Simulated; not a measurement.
**The cluster V2S+ (doublet): reading failed and doubtful runs**

5 inputs were typed for the cluster V2S+ (doublet). Each is run as it stands; the log then has to tell whether the result can be used.

The runs use an electronic-structure code, Gaussian basis; the settings change from run to run.

13 further runs of the same task are left out: 2 for a known fault of the program, 4 that didn't finish, 7 set aside as unsound or not needed. Runs told in other sessions of the task aren't counted.

## 1. The relaxed structure

The structure was relaxed beforehand with PBE0-D4 in a triple-zeta def2 set.

3 atoms, charge 1, spin multiplicity 2.

Atoms are counted from 1 here; the program's logs count them from 0.

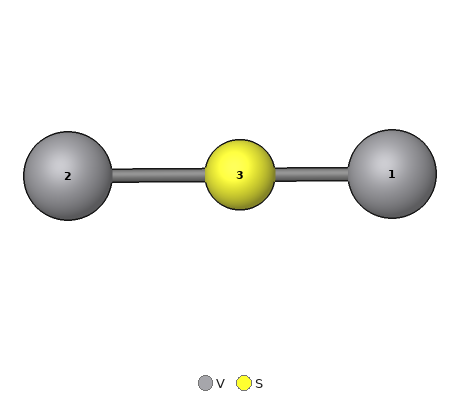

The structure; vanadium grey, sulfur yellow; atoms are numbered from 1 in the order of the file.

As a file:

```xyz
3
SV2
V    -1.7344   -1.2265    0.5022
V     1.8066    1.2797   -0.5231
S    -0.0721   -0.0531    0.0209
```

## 2. Input 1

in.yaml

```yaml
crystal:
  periodic: [false, false, false]
  atoms:
    - {symbol: V, position_ang: [-1.734437, -1.226538, 0.502202]}
    - {symbol: V, position_ang: [1.806570, 1.279678, -0.523113]}
    - {symbol: S, position_ang: [-0.072123, -0.053140, 0.020902]}
basis:
  gaussian: {orbitals: cc-pVDZ}
total_charge: 1
magnetization: {spin_polarized: true, initial_magnetization: 1}
hamiltonian: {xc: {name: r2SCAN50}}
scf: {omitted_lower_state_checks: [starts]}
output: {forces: true}
```

On the command line:

```
$ dft run in.yaml --threads 4 --pin off --events-out ev --progress --plain --max-ram 3916MiB
```

What it wrote:

```text
Functional definition: r2SCAN50
  name "r2SCAN50"
  cite "Bursch, Neugebauer, Ehlert & Grimme, J. Chem. Phys. 156, 134105 (2022) doi:10.1063/5.0086040"
  cite "Furness, Kaplan, Ning, Perdew & Sun, J. Phys. Chem. Lett. 11, 8208 (2020) doi:10.1021/acs.jpclett.0c02405"
  cite "Furness, Kaplan, Ning, Perdew & Sun, J. Phys. Chem. Lett. 11, 9248 (2020) doi:10.1021/acs.jpclett.0c03077"
  parent r2scan
  parameter a = 0.5
  parameter k0 = 0.174
  parameter k1 = 0.065
  parameter a1 = 4.9479
  exchange = (1 - a)*r2scan_x(k0 = k0, k1 = k1, a1 = a1) + a*exact_x
  correlation = r2scan_c
these checks for a lower state are left out or cut short: starts
1114 factors; integrals over basis functions are off by at most 6.9e-4 eV
mean field evaluation 1: about -62146.7466 eV, gradient 1.1e2 eV
mean field evaluation 2: about -61423.4273 eV, gradient 3.2e2 eV
mean field evaluation 4: about -61686.5699 eV, gradient 2.9e2 eV
mean field evaluation 8: about -62193.9187 eV, gradient 7.2e0 eV
mean field evaluation 16: about -62198.1941 eV, gradient 3.0e0 eV
mean field evaluation 32: about -62198.2889 eV, gradient 3.1e-3 eV
mean field evaluation 64: about -62198.2880 eV, gradient 5.8e-1 eV
Error: SIGTERM received: run cancelled behind 79 evaluations of the mean field
```

It took 3 min on 4 threads of Arm Neoverse V1, shared host.

**Diagnosis.** The job was cancelled at its limit on wall time, after 79 evaluations of the mean field. What it printed up to there is unfinished. The size of the job: 3 atoms, 104 basis functions. Fix: restart with a longer limit.

## 3. Input 2

in.yaml

```yaml
crystal:
  periodic: [false, false, false]
  atoms:
    - {symbol: V, position_ang: [-1.734437, -1.226538, 0.502202]}
    - {symbol: V, position_ang: [1.806570, 1.279678, -0.523113]}
    - {symbol: S, position_ang: [-0.072123, -0.053140, 0.020902]}
basis:
  gaussian: {orbitals: def2-mTZVP}
total_charge: 1
magnetization: {spin_polarized: false, initial_magnetization: 1}
hamiltonian: {xc: {name: B3LYP}}
scf: {lower_state_search: full}
output: {forces: true}
```

The command is unchanged.

What it wrote:

```text
Functional definition: B3LYP
  name "B3LYP"
  cite "Stephens, Devlin, Chabalowski & Frisch, J. Phys. Chem. 98, 11623 (1994) doi:10.1021/j100096a001"
  cite "Becke, Phys. Rev. A 38, 3098 (1988) doi:10.1103/PhysRevA.38.3098"
  cite "Lee, Yang & Parr, Phys. Rev. B 37, 785 (1988) doi:10.1103/PhysRevB.37.785"
  cite "Vosko, Wilk & Nusair, Can. J. Phys. 58, 1200 (1980) doi:10.1139/p80-159"
  parameter a0 = 0.2
  parameter ax = 0.72
  parameter ac = 0.81
  exchange = (1 - a0 - ax)*slater_x + ax*b88_x + a0*exact_x
  correlation = (1 - ac)*vwn_rpa_c + ac*lyp_c
895 factors; integrals over basis functions are off by at most 3.3e-4 eV
mean field evaluation 1: about -62157.1252 eV, gradient 1.7e2 eV
mean field evaluation 2: about -62157.2118 eV, gradient 1.7e2 eV
mean field evaluation 4: about -62113.5137 eV, gradient 1.7e2 eV
mean field evaluation 8: about -62194.0755 eV, gradient 5.5e1 eV
mean field evaluation 16: about -62199.7212 eV, gradient 2.7e0 eV
mean field evaluation 32: about -62200.3394 eV, gradient 3.1e-3 eV
mean field evaluation 64: about -62176.4516 eV, gradient 4.4e1 eV
mean field evaluation 96: about -62199.8461 eV, gradient 3.7e-1 eV
mean field evaluation 128: about -62046.4508 eV, gradient 2.2e2 eV
mean field evaluation 160: about -62200.3394 eV, gradient 1.2e-3 eV
mean field evaluation 192: about -62200.3388 eV, gradient 5.6e-2 eV
mean field evaluation 224: about -62200.1739 eV, gradient 8.7e-1 eV
mean field evaluation 256: about -62199.8287 eV, gradient 8.7e-3 eV
mean field evaluation 288: about -62199.9168 eV, gradient 2.6e-1 eV
mean field evaluation 320: about -62200.3393 eV, gradient 1.1e-1 eV
mean field evaluation 352: about -62200.2912 eV, gradient 3.4e-1 eV
mean field evaluation 384: about -62174.8923 eV, gradient 5.8e1 eV
mean field evaluation 416: about -62195.8544 eV, gradient 1.7e1 eV
mean field evaluation 448: about -62200.3373 eV, gradient 6.2e-1 eV
mean field evaluation 480: about -62200.3373 eV, gradient 6.1e-1 eV
mean field evaluation 512: about -62200.3379 eV, gradient 6.0e-2 eV
mean field evaluation 544: about -62162.1800 eV, gradient 4.1e1 eV
Error: SIGTERM received: run cancelled behind 564 evaluations of the mean field
```

Run time: 3 min. Hardware: 4 threads of Arm Neoverse V1, shared host.

Diagnosis: The clock ran out, after 564 evaluations of the mean field. The size of the job: 3 atoms, 88 basis functions. The cure: restart with a longer limit.

## 4. Input 3

in.yaml

```yaml
crystal:
  periodic: [false, false, false]
  atoms:
    - {symbol: V, position_ang: [-1.734437, -1.226538, 0.502202]}
    - {symbol: V, position_ang: [1.806570, 1.279678, -0.523113]}
    - {symbol: S, position_ang: [-0.072123, -0.053140, 0.020902]}
basis:
  gaussian: {orbitals: def2-mTZVPP}
total_charge: 1
magnetization: {spin_polarized: true, initial_magnetization: 1}
hamiltonian: {xc: {name: wB97X}, pseudopotentials: {relativity: scalar}}
```

Launched as before.

What it wrote:

```text
Functional definition: wB97X
  name "wB97X"
  cite "Chai & Head-Gordon, J. Chem. Phys. 128, 084106 (2008) doi:10.1063/1.2834918"
  cite "Becke, J. Chem. Phys. 107, 8554 (1997) doi:10.1063/1.475007"
  parameter omega = 0.3/bohr
  parameter cx = 0.157706
  parameter cx1 = 0.726479
  parameter cx2 = 1.04760
  parameter cx3 = -5.70635
  parameter cx4 = 13.2794
  parameter css1 = -4.33879
  parameter css2 = 18.2308
  parameter css3 = -31.7430
  parameter css4 = 17.2901
  parameter cos1 = 2.37031
  parameter cos2 = -11.3995
  parameter cos3 = 6.58405
  parameter cos4 = -3.78132
  # The coefficients of nought are those of the uniform gas.
  exchange = spin_sum(e_x_unif_sr(omega)*poly(b97_u_x, 1 - cx, cx1, cx2, cx3, cx4)) + cx*exact_x_sr(omega)
      + exact_x_lr(omega)
  correlation = spin_sum(e_c_pw_same_spin*poly(b97_u_same, 1, css1, css2, css3, css4))
      + integral(e_c_pw_opposite_spin*poly(b97_u_opposite, 1, cos1, cos2, cos3, cos4))
943 factors; integrals over basis functions are off by at most 2.8e-4 eV
212 factors; integrals over basis functions are off by at most 1.2e-5 eV
mean field evaluation 1: about -62407.1918 eV, gradient 1.3e2 eV
mean field evaluation 2: about -61588.7907 eV, gradient 4.2e2 eV
mean field evaluation 4: about -62019.5330 eV, gradient 3.2e2 eV
mean field evaluation 8: about -62464.2089 eV, gradient 2.6e0 eV
mean field evaluation 16: about -62467.0342 eV, gradient 1.2e0 eV
mean field evaluation 32: about -62467.4000 eV, gradient 3.8e-3 eV
mean field evaluation 64: about -62432.9088 eV, gradient 6.5e1 eV
mean field evaluation 96: about -62450.5297 eV, gradient 3.0e1 eV
mean field evaluation 128: about -62468.3970 eV, gradient 1.1e-4 eV
mean field evaluation 160: about -62469.1449 eV, gradient 4.2e-3 eV
Error: SIGTERM received: run cancelled behind 172 evaluations of the mean field
```

Wall time 3 min (4 threads of Arm Neoverse V1, shared host).

What is wrong: The clock ran out, after 172 evaluations of the mean field. The size of the job: 3 atoms, 93 basis functions. What to do: allow more time or more cores.

## 5. Input 4

in.yaml

```yaml
crystal:
  periodic: [false, false, false]
  atoms:
    - {symbol: V, position_ang: [1.806570, 1.279678, -0.523113]}
    - {symbol: V, position_ang: [1.806570, 1.279678, -0.523113]}
    - {symbol: S, position_ang: [-0.072123, -0.053140, 0.020902]}
basis:
  gaussian: {orbitals: STO-3G}
total_charge: 1
magnetization: {spin_polarized: true, initial_magnetization: 3}
hamiltonian: {xc: {name: B97}}
```

Same command.

What it wrote:

```text
Error: two nuclei lie on one point
```

Wall time 0.05 s (4 threads of Arm Neoverse V1, shared host).

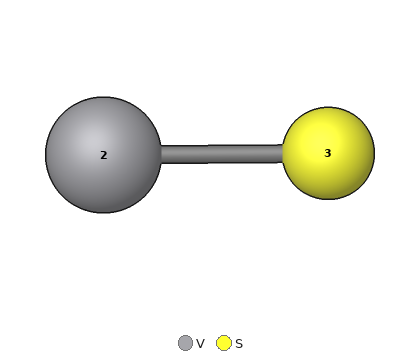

The geometry of this input.

**Diagnosis.** Refused before any calculation. One atom was put on top of another. The shortest distance is 0.00 Å (V1–V2), against 2.09 Å in the relaxed molecule. It also asks for charge 1 and multiplicity 4, another species or state than the molecule above. Fix: restore the atom's position, and set charge and spin to those of the species named.

## 6. Input 5

in.yaml

```yaml
crystal:
  periodic: [false, false, false]
  atoms:
    - {symbol: V, position_ang: [-1.734437, -1.226538, 0.502202]}
    - {symbol: V, position_ang: [1.806570, 1.279678, -0.523113]}
    - {symbol: S, position_ang: [-0.072123, -0.053140, 0.020902]}
basis:
  gaussian: {orbitals: "6-31G*", fitting: {mean_field: def2-universal-jkfit}}
total_charge: 1
magnetization: {spin_polarized: true, initial_magnetization: 1}
hamiltonian: {xc: {name: HF}}
correlation: {method: mp2, frozen_orbitals: {V: 9}}
scf: {lower_state_search: full}
output: {forces: true}
```

Same command.

What it wrote:

```text
Functional definition: HF
  name "HF"
  cite "Fock, Z. Phys. 61, 126 (1930) doi:10.1007/BF01340294"
  parent pbe
  exchange = exact_x
  correlation = 0
Error: "frozen_orbitals" has no count for S
```

It took 0.05 s on 4 threads of Arm Neoverse V1, shared host.

Diagnosis: Refused before any calculation. Frozen orbitals are typed for one element alone, and the program wants a count for each. Fix: leave frozen_orbitals out, or give every element a count that its core really has.

## 7. How the tries ended

```csv
input,level,ended,cause,time
1,r2SCAN50/cc-pVDZ,timeout,the time limit,3 min
2,B3LYP/def2-mTZVP,timeout,the time limit,3 min
3,wB97X/def2-mTZVPP,timeout,the time limit,3 min
4,B97/STO-3G,refused,one atom was put on top of another,0.05 s
5,MP2/6-31G*,refused,"frozen orbitals are typed for one element alone, and the program wants a count for each",0.05 s
```

In words: 3 timeout, 2 refused. A refusal costs next to no computing time.
